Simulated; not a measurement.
# Co3O4 (Fd-3m): phonons up a ladder of methods, part 4 of 4

Wanted: the same phonon run on Co3O4 (Fd-3m) at several levels of theory.

DFT PBEsol+U, scalar-relativistic, plane waves, PAW; PAW set soft_1 (the session's first sound run).

So far, highest optical mode at the zone centre (no LO-TO term) (cm⁻¹): step 10 (phonons at this level, U eff Co: 3.32 eV, level PBEsol+U, PAW; PAW set soft 1) 696; step 12 (phonons at this level, level PBEsol, PAW; PAW set soft 1) 639.

The database entry behind the starting cell differs from later determinations by our own check (0.1 to 0.3 % short, probably kX units), so it need not match the best structure at ambient conditions.

In doubt: warnings of the run leave room for a lower electronic state (step 13), so energies may not be the lowest and differences between runs may mislead.

### Step 13. Relaxation at the next level, level LDA+U, PAW; PAW set soft 1, U eff Co: 3.32 eV

LDA is the simplest rung. It overbinds, so a smaller cell is to be expected. The cell is relaxed at this level first, starting from the base cell; the level goes from PBEsol+U, PAW; PAW set soft_1 to LDA+U, PAW; PAW set soft_1.

This step: DFT LDA+U, scalar-relativistic, plane waves, PAW; PAW set soft_1.

File input.yaml:

```yaml
crystal:
  lattice:
    - [0.0, 4.0232847703, 4.0232847703]
    - [4.0232847703, 0.0, 4.0232847703]
    - [4.0232847703, 4.0232847703, 0.0]
  atoms:
    - { symbol: Co, position: [0.625, 0.625, 0.625] }
    - { symbol: Co, position: [0.125, 0.625, 0.625] }
    - { symbol: Co, position: [0.625, 0.625, 0.125] }
    - { symbol: Co, position: [0.625, 0.125, 0.625] }
    - { symbol: Co, position: [0.0, 0.0, 0.0], spin: 2.6 }
    - { symbol: Co, position: [0.25, 0.25, 0.25], spin: 2.6 }
    - { symbol: O, position: [0.3889865967, 0.3889865967, 0.3889865967] }
    - { symbol: O, position: [0.41695979, 0.8610134033, 0.8610134033] }
    - { symbol: O, position: [0.3889865967, 0.3889865967, 0.83304021] }
    - { symbol: O, position: [0.8610134033, 0.41695979, 0.8610134033] }
    - { symbol: O, position: [0.83304021, 0.3889865967, 0.3889865967] }
    - { symbol: O, position: [0.8610134033, 0.8610134033, 0.8610134033] }
    - { symbol: O, position: [0.3889865967, 0.83304021, 0.3889865967] }
    - { symbol: O, position: [0.8610134033, 0.8610134033, 0.41695979] }
kpoints:
  mp_grid: { grid: [8, 8, 8] }
hamiltonian:
  xc: lda
  hubbard:
    sites: [{ species: Co, l: d, u_eff: 3.32 }]
    projectors: ortho-atomic
  pseudopotentials: { kind: paw, paw: { folder: soft_1 }, xc_functional: pbe }
scf:
  occupations: { method: gaussian, width: 0.02 }
output:
  forces: true
  stress: true
  eigenvalues: true
  populations: true
magnetization:
  spin_polarized: true
relax:
  adjacent_minimum: "off"
  f_tol: 0.001
  max_steps: 60
  cell: { stress_tol: 0.01 }
```

Command:

```
$ dft run input.yaml --threads 16 --pin off --max-ram 61440MiB --backend cuda --events-out ev --progress --plain --runs-dir out --max-vram 78GiB
```

Numbers of over 12 decimals in the logs are rounded to 6 here.

The program printed:

```text
[...]
Crystal: 14 atoms, lattice volume = 130.248 Å³
Basis set: ecut = 420 eV, 2637 PW (Γ)
Bands: 94, of which v1, the nominal top of the filled ones, is band 75 counted from 1 (74 counted from 0)
Symmetry: 48 space group operations
[...]
k-points: 29 of 512
[...]
Starting moments: Σ|m| = 5.2 μB on 2 of 14 sites
[...]
--- Löwdin populations: 14 sites ---
  site symbol       q [e]    m [muB]
     0     Co     15.8756     0.0612
     1     Co     15.8756     0.0612
     2     Co     15.8756     0.0612
     3     Co     15.8756     0.0612
     4     Co     15.7875     2.5419
     5     Co     15.7875     2.5419
     6      O      6.7824     0.0744
     7      O      6.7824     0.0744
     8      O      6.7824     0.0744
     9      O      6.7824     0.0744
    10      O      6.7824     0.0744
    11      O      6.7824     0.0744
    12      O      6.7824     0.0744
    13      O      6.7824     0.0744
  spilling = 0.004419 (of n_electrons = 150.000000)
[key lines of the parts left out:]
SCF converged after 8 iterations
```

Wall time 17 s (1 × NVIDIA GB200 with 16 threads of Arm Neoverse V2, shared host); peak memory 1.4 GiB.

Step by step:

| step | energy less that of the first step (eV) | largest force component (eV/Å) | pressure (GPa) | volume (Å³) |
| --- | --- | --- | --- | --- |
| 1 | 0.0000 | 0.0641 | -8.69 | 130.25 |
| 2 | -0.1070 | 0.0375 | -4.46 | 127.90 |
| 3 | -0.1502 | 0.0010 | 0.27 | 125.54 |
| 4 | -0.1496 | 0.0007 | -0.01 | 125.67 |
| 5 | -0.1302 | 0.0007 | -0.26 | 125.67 |
| 6 | -0.1309 | 0.0003 | 0.00 | 125.55 |
| 7 | -0.1304 | 0.0002 | -0.01 | 125.55 |

The log counts 2 steps on a newly chosen plane-wave basis, not all of them marked here; energy and pressure can jump at such steps.

The run keeps the 48 symmetry operations that it works with, so distortions that break them were not tested.

```csv
"conventional cell, symmetrised",before,after,change
a (Å),8.047,7.949,-1.2 %
b (Å),8.047,7.949,-1.2 %
c (Å),8.047,7.949,-1.2 %
volume (Å³/atom),9.30,8.97,-3.6 %
```

This step gave:

- magnetization: 6 μB
- absolute magnetization: 6.023 μB
- pressure: -0.007791 GPa
- gap on the k-mesh: 1.644 eV
- volume per atom: 8.968 Å³
- gap by spin: 1.950, 1.691 eV
- direct gap on mesh: 1.720 eV

The volume is 8.97 Å³/atom, -3.6 % against the base level.

### Step 14. Phonons at this level, U eff Co: 3.32 eV, level LDA+U, PAW; PAW set soft 1

Phonons at this level's own cell.

File input.yaml:

```yaml
crystal:
  lattice:
    - [0.0, 3.9742743991, 3.9742743991]
    - [3.9742743991, 0.0, 3.9742743991]
    - [3.9742743991, 3.9742743991, 0.0]
  atoms:
    - { symbol: Co, position: [0.625, 0.625, 0.625] }
    - { symbol: Co, position: [0.125, 0.625, 0.625] }
    - { symbol: Co, position: [0.625, 0.625, 0.125] }
    - { symbol: Co, position: [0.625, 0.125, 0.625] }
    - { symbol: Co, position: [0.0, 0.0, 0.0], spin: 2.54 }
    - { symbol: Co, position: [0.25, 0.25, 0.25], spin: 2.54 }
    - { symbol: O, position: [0.3887338581, 0.3887338581, 0.3887338581] }
    - { symbol: O, position: [0.4162015743, 0.8612661419, 0.8612661419] }
    - { symbol: O, position: [0.3887338581, 0.3887338581, 0.8337984257] }
    - { symbol: O, position: [0.8612661419, 0.4162015743, 0.8612661419] }
    - { symbol: O, position: [0.8337984257, 0.3887338581, 0.3887338581] }
    - { symbol: O, position: [0.8612661419, 0.8612661419, 0.8612661419] }
    - { symbol: O, position: [0.3887338581, 0.8337984257, 0.3887338581] }
    - { symbol: O, position: [0.8612661419, 0.8612661419, 0.4162015743] }
kpoints:
  mp_grid: { grid: [8, 8, 8] }
hamiltonian:
  xc: lda
  hubbard:
    sites: [{ species: Co, l: d, u_eff: 3.32 }]
    projectors: ortho-atomic
  pseudopotentials: { kind: paw, paw: { folder: soft_1 }, xc_functional: pbe }
scf:
  occupations: { method: gaussian, width: 0.02 }
  convergence: { dr2_threshold: 1.0e-10 }
output:
  eigenvalues: true
  populations: true
magnetization:
  spin_polarized: true
phonons:
  method: dfpt
  dielectric: true
  rigid_motions: translations
```

The program printed:

```text
[...]
Crystal: 14 atoms, lattice volume = 125.546 Å³
Basis set: ecut = 420 eV, 2445 PW (Γ), exchange–correlation on 80×80×80 points (8 copies of the dense FFT grid, shifted against one another)
Bands: 94, of which v1, the nominal top of the filled ones, is band 75 counted from 1 (74 counted from 0)
Symmetry: 48 space group operations
[...]
k-points: 29 of 512
[...]
Starting moments: Σ|m| = 5.08 μB on 2 of 14 sites
[...]
--- Löwdin populations: 14 sites ---
  site symbol       q [e]    m [muB]
     0     Co     15.8756     0.0612
     1     Co     15.8756     0.0612
     2     Co     15.8756     0.0612
     3     Co     15.8756     0.0612
     4     Co     15.7875     2.5419
     5     Co     15.7875     2.5419
     6      O      6.7824     0.0744
     7      O      6.7824     0.0744
     8      O      6.7824     0.0744
     9      O      6.7824     0.0744
    10      O      6.7824     0.0744
    11      O      6.7824     0.0744
    12      O      6.7824     0.0744
    13      O      6.7824     0.0744
  spilling = 0.004419 (of n_electrons = 150.000000)
[key lines of the parts left out:]
SCF converged after 7 iterations
```

Elapsed: 2.7 min, on 1 × NVIDIA GB200 with 16 threads; peak memory 10 GiB.

Without the LO-TO term. Patterns of degenerate modes are one choice out of their space. The modes at Γ (shares of kinetic energy by element, %); the lowest 24 and highest 6 of 42:

```
mode  frequency (cm⁻¹)  symmetry  Co %  O %
   1               0.0  acoustic    73   27
   2               0.0  acoustic    73   27
   3               0.0  acoustic    73   27
   4             203.1       T2g    93    7
   5             203.1       T2g    93    7
   6             203.1       T2g    93    7
   7             226.9       T1u    88   12
   8             226.9       T1u    88   12
   9             226.9       T1u    88   12
  10             244.4       T2u    75   25
  11             244.4       T2u    75   25
  12             244.4       T2u    75   25
  13             381.2        Eu    94    6
  14             381.2        Eu    94    6
  15             405.2       T1u    92    8
  16             405.2       T1u    92    8
  17             405.2       T1u    92    8
  18             486.9       T1g     0  100
  19             486.9       T1g     0  100
  20             486.9       T1g     0  100
  21             494.9       A2u    99    1
  22             517.9        Eg     0  100
  23             517.9        Eg     0  100
  24             546.5        Eu     6   94
  37             644.2       T2g     4   96
  38             684.6       T1u    15   85
  39             684.6       T1u    15   85
  40             684.6       T1u    15   85
  41             697.9       A2u     1   99
  42             713.6       A1g     0  100
```

The highest optical mode at the zone centre (no LO-TO term) is 713.6 cm⁻¹, +17.6 cm⁻¹ against the base run, at a volume -3.6 % from the base. Acoustic zeros apart, the lowest mode solved is real, 203 cm⁻¹.

### Step 15. The series together

Times are for 1 × NVIDIA GB200 with 16 threads of Arm Neoverse V2, shared host. The runs compared:

```csv
no.,level,highest optical mode at the zone centre (no LO-TO term) (cm⁻¹),volume per atom (Å³),lowest optical zone-centre mode (cm⁻¹),time,memory (GiB)
1,"PBEsol+U, PAW; PAW set soft_1",696.0,9.303,198.1,2.8 min,11
2,"PBEsol, PAW; PAW set soft_1",639.4,9.091,185.2,16 s,4.5
3,"LDA+U, PAW; PAW set soft_1",713.6,8.968,203.1,2.7 min,10
```

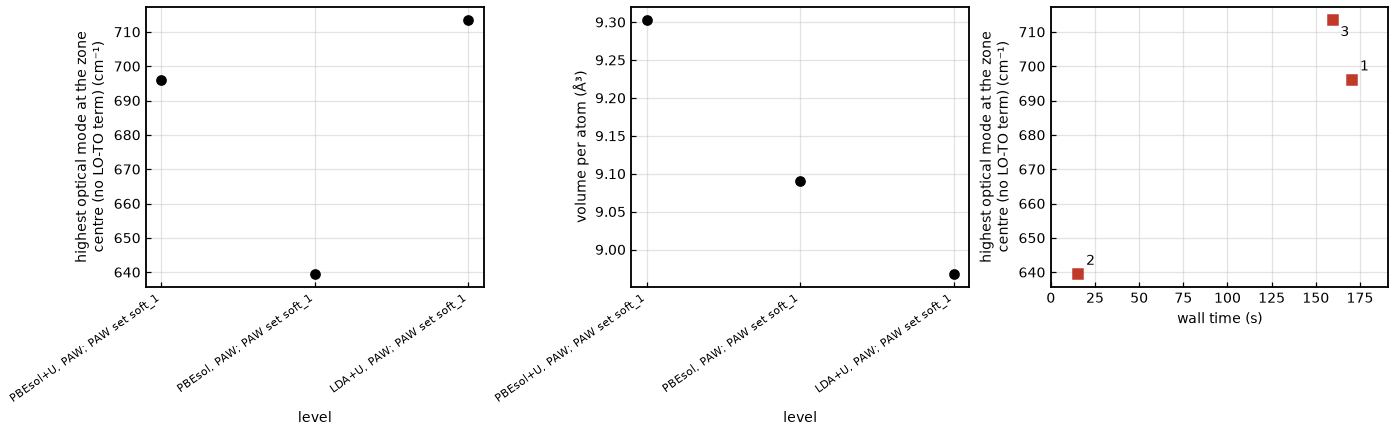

The series as plots; the last panel sets the first result against cost, with the runs numbered as in the table.

### Step 16. The ladder

All rungs together, with their cost.

Cost is the CPU time of the rung's last relaxation and its phonon run, which differ in method or in what they compute, so the costs are not like for like, without the time of the graphics card. Ladder, by row:

| level | volume (Å³/atom) | gap on mesh (eV) | highest optical mode at Γ (cm⁻¹) | lowest solved mode, acoustic zeros apart (cm⁻¹) | highest frequency (cm⁻¹) | zero-point energy (eV/cell) | mean ε∞ | core-minutes |
| --- | --- | --- | --- | --- | --- | --- | --- | --- |
| PBEsol+U, PAW; PAW set soft_1 | 9.303 | 1.818 | 696 | 198.1 | – | – | 8.111 | 31.6 |
| PBEsol, PAW; PAW set soft_1 | 9.091 | 0.13 | 639.4 | 185.2 | – | – | – | 2.5 |
| LDA+U, PAW; PAW set soft_1 | 8.968 | 1.644 | 713.6 | 203.1 | – | – | 8.831 | 28.4 |

### Step 17. What came out

- highest optical mode at the zone centre (no LO-TO term), PBEsol+U, PAW; PAW set soft_1: 696 cm⁻¹
- highest optical mode at the zone centre (no LO-TO term), PBEsol, PAW; PAW set soft_1: 639 cm⁻¹
- highest optical mode at the zone centre (no LO-TO term), LDA+U, PAW; PAW set soft_1: 714 cm⁻¹

**Reading.** Across the rungs the highest optical mode at the zone centre (no LO-TO term) spans 639 cm⁻¹ (PBEsol, PAW; PAW set soft_1) to 714 cm⁻¹ (LDA+U, PAW; PAW set soft_1), a spread of 10.7 % of the base value, while the cell spans 8.97 (LDA+U, PAW; PAW set soft_1) to 9.30 Å³/atom (PBEsol+U, PAW; PAW set soft_1). The lowest optical mode at Γ spans 185 cm⁻¹ (PBEsol, PAW; PAW set soft_1) to 203 cm⁻¹ (LDA+U, PAW; PAW set soft_1). The magnetic start carried on was not the lowest tried: another (antiferromagnetic within the cell) ended 1.8 meV/atom lower in single points. The magnetic state is the one that the run reached from its starting moments; a lower one was not ruled out. The PAW files were made for PBE and serve the other functionals too. A phonon run warned that its eigensolver left some bands unconverged in a pass. These are harmonic frequencies at zero temperature: anharmonic shifts, linewidths and thermal expansion are left out.

[Logs are printed without paths, hosts, clocks, repeated set-up lines and the standing remarks that a program may print on its own settings, such as how far it seeks lower states.]

[Hosts, paths, dates, database ids (printed as entryN), source tags and the programs' standing remarks are cut or masked in the printed files.]
